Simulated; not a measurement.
# Electronic density of states of Bi₂Te₃ monolayer

Bi₂Te₃ monolayer, with a = 4.386 Å in the plane. An r²SCAN calculation by the program (a plane-wave cutoff of 500 eV and 6 × 6 × 1 k-points). The curves are smoothed (Gaussian, σ = 0.28 eV). Zero is the top of the valence band.

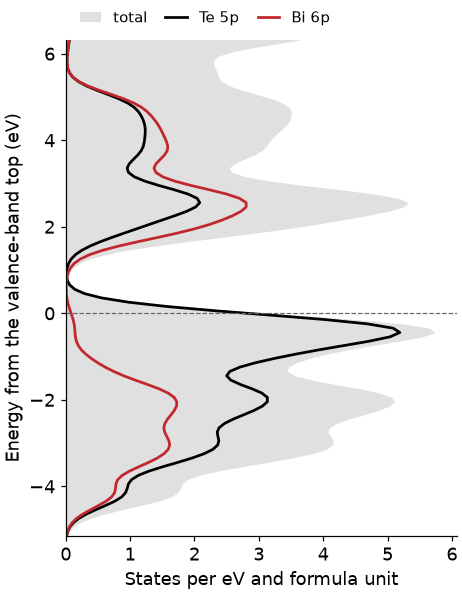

## Read from the plot

1. Where in the plot is the highest peak of filled states, and what makes it?
2. What are the lowest empty states made of?
3. Which shell makes up most of the top of the valence band?

## Answers

1. Near −0.4 eV; almost purely Te 5p (91 %).
2. A mix of Bi 6p (55 %) and Te 5p (36 %), counted over 1.5 eV from the edge.
3. Almost purely Te 5p (91 %), counted over the uppermost 1 eV.

r²SCAN as a rule gives too small a gap. Spin–orbit coupling is left out. It splits the 6p states of Bi by over 1 eV, which narrows such gaps, often by several tenths of an eV.

Measured cost: 20 s on 4 threads of AMD EPYC 9R14 (Zen 4), shared host (SCF, states at listed k-points, fields at the nuclei and DOS, r2SCAN, Bi2Te3, 5 atoms, k-mesh 6×6×1, cutoff 500 eV).
